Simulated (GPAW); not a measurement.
# Band structure of ZrB₂

ZrB₂ (space group P6/mmm, No. 191); a = 3.170 Å and c = 3.533 Å. The plot shows bands calculated in GPAW with the PBE functional (12 × 12 × 10 k-points). Dots are the computed points. Zero is the Fermi level.

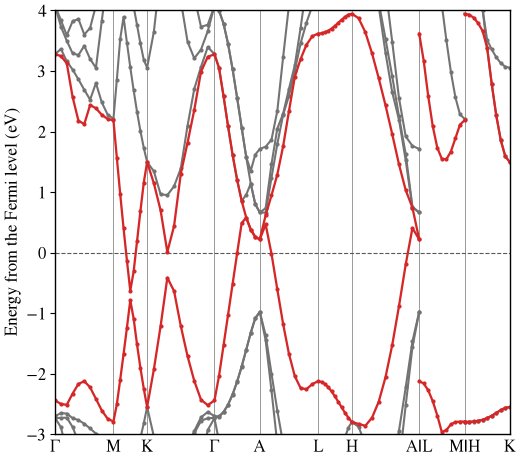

There is no gap: two bands pass through the Fermi level on the path. The lowest of them runs from −2.96 eV between M and L (about 50 % of the way from M) to 0.58 eV between A and Γ (about 30 % of the way from A). Another, higher up, runs from −0.63 eV between K and M (about 50 % of the way from K) to 3.94 eV at H.

Run time: 10 min on 4 MPI ranks of Arm Neoverse V2, shared host (GPAW, SCF and bands, PBE, LCAO, ZrB2, 3 atoms, k-mesh 12×12×10, dense mesh 18×18×14).
